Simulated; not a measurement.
Single-point calculation of Al

System: Al (slab, 12 atoms in the cell).
Method: DFT, PBE, dispersion d3bj, plane waves, PAW, no spin polarisation.

The structure derives from an entry of the Crystallography Open Database. Figures and captions count atoms from 1; the log counts them from 0 in places.

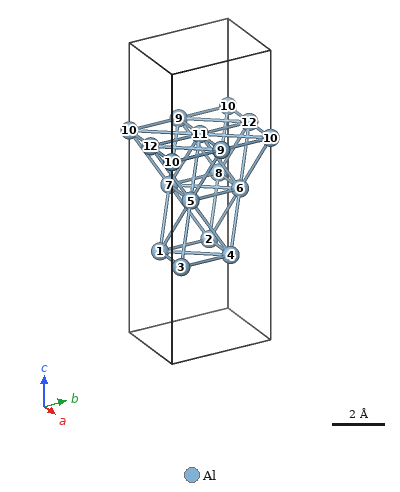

The input geometry (ball-and-stick view of the cell of the calculation, with the vacuum cut short, seen slightly off an axis; atoms are numbered from 1 in the order of the input). An atom can appear more than once, as a periodic image.

### Input file
```yaml
crystal:
  lattice:
    - [5.6324246419, 0.0, 0.0]
    - [-2.816212321, 4.8778228248, 0.0]
    - [0.0, 0.0, 21.5988554625]
  atoms:
    - { symbol: Al, position: [0.3333333333, 0.1666666667, 0.3935393713] }
    - { symbol: Al, position: [0.3333333333, 0.6666666667, 0.3935393713] }
    - { symbol: Al, position: [0.8333333333, 0.1666666667, 0.3935393713] }
    - { symbol: Al, position: [0.8333333333, 0.6666666667, 0.3935393713] }
    - { symbol: Al, position: [0.6666666667, 0.3333333333, 0.4993008079] }
    - { symbol: Al, position: [0.6666666667, 0.8333333333, 0.4993008079] }
    - { symbol: Al, position: [0.1666666667, 0.3333333333, 0.4993008079] }
    - { symbol: Al, position: [0.1666666667, 0.8333333333, 0.4993008079] }
    - { symbol: Al, position: [0.0, 0.5, 0.6050277164] }
    - { symbol: Al, position: [0.0, 0.0, 0.6050277164] }
    - { symbol: Al, position: [0.5, 0.5, 0.6050277164] }
    - { symbol: Al, position: [0.5, 0.0, 0.6050277164] }
basis:
  ecutwfc: "350 eV"
  precision: f64
kpoints:
  mp_grid: { grid: [6, 6, 1] }
hamiltonian:
  xc: pbe
  dispersion: d3bj
scf:
  occupations: { method: gaussian, width: 0.1 }
  eigensolver: { kind: davidson }
output:
  forces: true
  eigenvalues: true
efield:
  axis: 3
  dipole_correction: true
  ramp_width: 0.04
```

Hardware: 4 threads of Arm Neoverse V1, 24 GiB of memory available, shared host.

Run as:
```bash
dft run input.yaml --threads 4 --pin off --max-ram 10240MiB --backend cpu --events-out ev --progress --plain --runs-dir out
```

### Log
```
Warning: basis.ecutwfc = 350 eV is below the records' recommended 420 eV, and the density's cutoff is lower with it unless basis.ecutrho_ratio is high enough to keep the records' density cutoff: compare with a run at a higher cutoff
Engine: dft, aarch64-unknown-linux-gnu
Pseudopotentials: kind: paw
Pseudopotential: Al, paw, valence charge 3, recommended cutoff 420 eV (normal), Al.paw
Functional definition: PBE
  parameter kappa = 0.804
  parameter beta = 0.06672455060314922
  exchange = pbe_x(kappa = kappa, mu = beta*pi^2/3)
  correlation = pbe_c(beta = beta)
Crystal: 12 atoms, lattice volume = 593.406 Å³
Basis set: ecut = 350 eV, 8831 PW (Γ), exchange–correlation on 72×72×270 points (8 copies of the dense FFT grid, shifted against one another)
Bands: 30, of which v1, the nominal top of the filled ones, is band 18 counted from 1 (17 counted from 0)
Symmetry: 24 space group operations
Space group: P3m1 (ITA 156), of the structure as read, at distance tolerance 8.4e-5 Å
k-points: 7 of 36 (time reversal used)
Non-local potential: Al, projectors of the file, l = 0: 2, l = 1: 2, l = 2: 1
PAW form: soft (Blöchl's): semilocal exchange-correlation on the pseudo side does not see the compensation charge
PAW one-centre angular grid: Al, 110 points (default); XC on 64 Gauss nodes
Initial density: superposition of atomic densities (neutral atoms: chi_scale 0, normalization atom), corrected by the library's trained network
Initial wavefunctions: pseudopotential atomic-orbital guess
Functional: x = pbe(κ = 0.804, μ = 0.2195149727645171), c = pbe(β = 0.06672455060314922)
SCF iter   1: F=—  HF=-6450.033887 eV  |F-HF|=—  |Δ(HF+E_count)|=         —  Δρ=2.02e-3  dr2=3.07e-1  ethr=1.77e-3  p=-0.000 e·Å  D=-9.07e-6 V/Å  ΔV_dip=0.00 eV  dr2_dipole=1.04e-7  V_vac-E_F(+/−)=4.02/4.02 eV  ⟨swp⟩=10.3  Hψ=1398  notcnv=0
efield: sawtooth ramp at fractional position 0.9793 (placed from the atoms, in the widest stretch of the axis that holds none; the zero of the levels goes with the place), width 0.0400; the density the first Hamiltonian is built on has a dipole p = -0.000 e·Å; the dipole correction subtracts the counter field D = -9.07e-6 V/Å, which shifts the + side's vacuum level by +0.00 eV against the − side's; the planar-averaged density in the ramp window peaks in size at 9.0e-6 e/Å³
preconditioner: auto → LDOS  [metal: Δε(μ)=0.071 eV  Ē_g=6.282 eV  σ=0.100 eV  W_gap=0.36  n_scr=52 (ndim 8)  ℏωp=9.1 eV  f_vac=0.550  D(μ)=5.77/eV (n_scr^D=26)  β→1.0]
iter 2 solved again at ethr=3.41e-5 eV; its pass at ethr=8.53e-4 eV (dr2=1.23e-2 eV) is discarded
SCF iter   2: F=—  HF=-6450.000308 eV  |F-HF|=—  |Δ(HF+E_count)|=   3.36e-2  Δρ=9.33e-4  dr2=1.36e-2  ethr=3.41e-5  p=0.000 e·Å  D=5.52e-5 V/Å  ΔV_dip=-0.00 eV  dr2_dipole=1.40e-8  V_vac-E_F(+/−)=3.79/3.79 eV  ⟨swp⟩=4.3  Hψ=988  notcnv=0
SCF iter   3: F=—  HF=-6449.998806 eV  |F-HF|=—  |Δ(HF+E_count)|=   1.50e-3  Δρ=2.26e-4  dr2=2.26e-3  ethr=3.41e-5  p=-0.000 e·Å  D=-1.37e-5 V/Å  ΔV_dip=0.00 eV  dr2_dipole=3.19e-8  V_vac-E_F(+/−)=3.85/3.85 eV  ⟨swp⟩=3.3  Hψ=408  notcnv=0
SCF iter   4: F=—  HF=-6449.998849 eV  |F-HF|=—  |Δ(HF+E_count)|=   4.29e-5  Δρ=8.43e-5  dr2=4.58e-4  ethr=6.29e-6  p=-0.000 e·Å  D=-1.93e-5 V/Å  ΔV_dip=0.00 eV  dr2_dipole=4.03e-8  V_vac-E_F(+/−)=3.84/3.84 eV  ⟨swp⟩=3.4  Hψ=368  notcnv=0
SCF iter   5: F=—  HF=-6449.998877 eV  |F-HF|=—  |Δ(HF+E_count)|=   2.78e-5  Δρ=2.23e-5  dr2=7.94e-6  ethr=1.27e-6  p=-0.000 e·Å  D=-1.37e-5 V/Å  ΔV_dip=0.00 eV  dr2_dipole=2.05e-8  V_vac-E_F(+/−)=3.83/3.83 eV  ⟨swp⟩=4.3  Hψ=422  notcnv=0
SCF iter   6: F=—  HF=-6449.998993 eV  |F-HF|=—  |Δ(HF+E_count)|=   1.16e-4  Δρ=1.40e-5  dr2=6.71e-6  ethr=2.20e-8  p=-0.000 e·Å  D=-1.36e-5 V/Å  ΔV_dip=0.00 eV  dr2_dipole=1.26e-9  V_vac-E_F(+/−)=3.83/3.83 eV  ⟨swp⟩=5.0  Hψ=614  notcnv=0
SCF iter   7: F=—  HF=-6449.998993 eV  |F-HF|=—  |Δ(HF+E_count)|=   3.53e-7  Δρ=1.65e-5  dr2=1.52e-5  ethr=1.86e-8  p=-0.000 e·Å  D=-8.98e-6 V/Å  ΔV_dip=0.00 eV  dr2_dipole=3.57e-10  V_vac-E_F(+/−)=3.83/3.83 eV  ⟨swp⟩=4.3  Hψ=494  notcnv=0
SCF iter   8: F=—  HF=-6449.998992 eV  |F-HF|=—  |Δ(HF+E_count)|=   1.39e-6  Δρ=7.45e-6  dr2=3.18e-6  ethr=1.86e-8  p=-0.000 e·Å  D=-1.12e-5 V/Å  ΔV_dip=0.00 eV  dr2_dipole=5.72e-11  V_vac-E_F(+/−)=3.83/3.83 eV  ⟨swp⟩=2.1  Hψ=346  notcnv=0
SCF iter   9: F=—  HF=-6449.998992 eV  |F-HF|=—  |Δ(HF+E_count)|=   2.52e-7  Δρ=1.58e-6  dr2=1.24e-7  ethr=8.83e-9  p=-0.000 e·Å  D=-1.21e-5 V/Å  ΔV_dip=0.00 eV  dr2_dipole=6.90e-11  V_vac-E_F(+/−)=3.83/3.83 eV  ⟨swp⟩=3.7  Hψ=365  notcnv=0
SCF iter  10: F=-6449.998992 eV  HF=-6449.998992 eV  |F-HF|=4.19e-8  |Δ(HF+E_count)|=   1.02e-7  Δρ=7.82e-7  dr2=4.63e-8  ethr=3.45e-10  p=-0.000 e·Å  D=-1.23e-5 V/Å  ΔV_dip=0.00 eV  dr2_dipole=1.30e-12  V_vac-E_F(+/−)=3.83/3.83 eV  ⟨swp⟩=5.0  Hψ=569  notcnv=0
the search or the solves at the SCF's close seem to have found levels that the self-consistency loop had missed (the run counts 2). By its estimate they hold under 1e-12 electrons; where the run keeps them, the occupations were computed again with them
SCF 1 converged in 10 iterations: F = -6449.998992 eV  dr2 = 4.63e-8
  Residual-converged pass: ⟨swp⟩=4.0  Hψ=414  notcnv=0  max |occ|·‖R‖ = 6.6e-6 eV (tolerance 6.7e-6 eV)  dr2=4.95e-8  dr2_onsite=1.79e-10  max |Δocc| = 1.7e-10
  greatest PAW one-centre occupation: 0.463 electrons in one spin orbital (limit 2), on the Al atom at site 11 (counted from 0), in its partial waves of l = 0
```

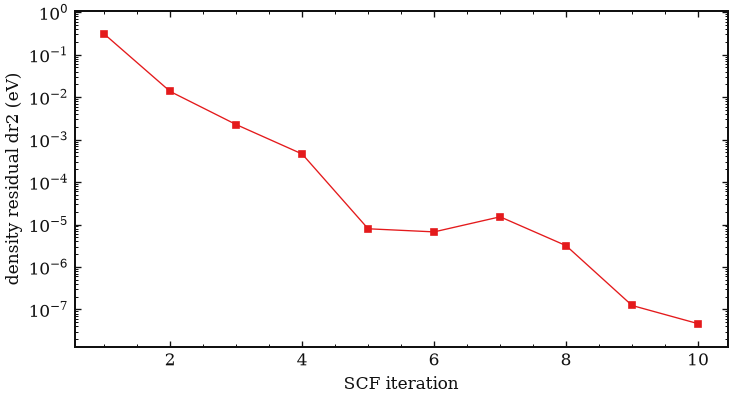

Convergence of the self-consistent field: density residual dr2 against the SCF iteration. The residual comes down, with one marked jump up, by a factor of about 2.5, at step 7.

```
SCF converged after 10 iterations
Free energy (F): -6449.998992 eV
Harris-Foulkes:  -6449.998992 eV  (|F-HF|=4.19e-8)
Internal energy: -6449.965405 eV  (E = F + TS)
E sigma→0 (E₀):  -6449.982198 eV
Entropy (-TS):   -0.033587 eV (-2.799 meV/atom)
Fermi energy:    0.126109 eV
Dipole field:    D = -0.000013 V/Å  (p = -0.000044 e·Å, saw-weighted, corrected)
Work function:   Φ+ = 3.8327 eV   Φ− = 3.8325 eV
Levels:          The Fermi level and band energies are counted from a zero that moves with the ramp; work functions are not
--- Per-component energies (eV) ---
  E_band       = -147.003551
  E_kinetic    = 266.868773
  E_local      = -7105.785804  (includes V_loc(G=0)·N_el)
  E_nonlocal   = 126.829653
  E_hartree    = 3475.082108
  E_xc         = -471.887507
  E_vxc        = -340.700455  (∫ρ·V_xc dr)
  E_paw        = -5608.510601  (= ΣΔE_a)
  E_vpaw       = -44.394335  (= ΣTr[D̂ρ^β])
  E_aug_tail   = -0.000065  (compensation charges beyond the density's cutoff)
  E_efield     = 0.000000  (sawtooth field / dipole correction)
  E_vefield    = 0.000000  (∫n·V_field dr)
  E_ewald      = 2870.294396
  E_disp       = -2.856358  (pairwise vdW)
  E_smearing   = -0.033587  (= −TS)
  E_closure    = 0.000000  (closes the sum)
  Σ components = -6449.998992   (vs F -6449.998992, Δ=0.00e0)
--- Forces (eV/Å), atoms counted from 1 ---
  atom   1  Al    -0.00000000     0.00000000    -0.00790468
  atom   2  Al    -0.00000000    -0.00000000    -0.00790468
  atom   3  Al    -0.00000000     0.00000000    -0.00790468
  atom   4  Al    -0.00000000     0.00000000    -0.00790468
  atom   5  Al     0.00000000     0.00000000    -0.00243248
  atom   6  Al     0.00000000     0.00000000    -0.00243248
  atom   7  Al     0.00000000     0.00000000    -0.00243248
  atom   8  Al     0.00000000     0.00000000    -0.00243248
  atom   9  Al     0.00000000    -0.00000000     0.01033572
  atom  10  Al    -0.00000000    -0.00000000     0.01033572
  atom  11  Al     0.00000000     0.00000000     0.01033572
  atom  12  Al     0.00000000    -0.00000000     0.01033572
  max |Σ_I F_I| component: 5.81e-6 eV/Å
--- Band table (eV; the first three rows and the last of 7) ---
  k-point 0: bands = ["-10.7116", "-8.9725", "-6.2276", "-4.6983", "-4.6983", "-4.6983", "-4.6259", "-4.6259", "-4.6259", "-3.2618", "-3.2618", "-3.2618", "-3.1047", "-2.6660", "-2.6660", "-2.6660", "-0.2724", "-0.2724", "-0.2724", "-0.0413", "-0.0413", "-0.0413", "0.5001", "2.7083", "2.7083", "2.7083", "2.7537", "2.7537", "2.7537", "2.9791"]
  k-point 1: bands = ["-10.5394", "-8.8017", "-6.4764", "-6.0574", "-5.4821", "-5.4821", "-4.7837", "-3.8231", "-3.8231", "-3.5318", "-3.5318", "-2.9429", "-2.7020", "-1.9050", "-1.8524", "-1.8524", "-0.8837", "-0.8837", "-0.7105", "0.6613", "0.9184", "0.9184", "0.9549", "1.9169", "1.9438", "1.9438", "3.1456", "3.7845", "3.7845", "3.9297"]
  k-point 2: bands = ["-10.0244", "-8.2910", "-7.9846", "-6.2703", "-5.9775", "-5.9775", "-5.5490", "-4.2922", "-4.2922", "-3.5617", "-2.4575", "-2.2254", "-2.2254", "-1.4349", "-1.4349", "-0.6034", "-0.2515", "-0.2515", "0.0344", "1.1355", "1.3053", "1.3053", "1.6048", "1.7986", "1.7986", "2.5791", "2.5791", "3.2364", "3.6260", "3.6961"]
  k-point 6: bands = ["-8.6609", "-8.6609", "-8.6609", "-6.9396", "-6.9396", "-6.9396", "-4.2119", "-4.2119", "-4.2119", "-2.7580", "-2.7578", "-2.6357", "-1.6052", "-1.1716", "-1.1716", "-1.1716", "-0.7642", "-0.7638", "1.8590", "1.8592", "2.1617", "2.1617", "2.1617", "2.2236", "2.9991", "2.9991", "2.9991", "3.5707", "3.5707", "3.5707"]
```

### Key numbers

```csv
quantity,value
outcome,converged
electrons treated,36
free energy,−6449.9990 eV
Fermi energy,0.126 eV
gap on the k-point mesh,none (metallic)
largest force (length of the vector),0.010 eV/Å
wall time,4.9 s (CPU time 18 s)
peak memory,0.64 GiB
```

### Remarks

Settings chosen away from the usual ones: scf.eigensolver.kind set to davidson; basis.precision set to f64; basis.ecutwfc set to 350 eV (from 420). These settings are looser than, or depart from, a standard set-up, so the numbers are not reference values for this system. Warnings of the run: the cutoff is below the recommended one.
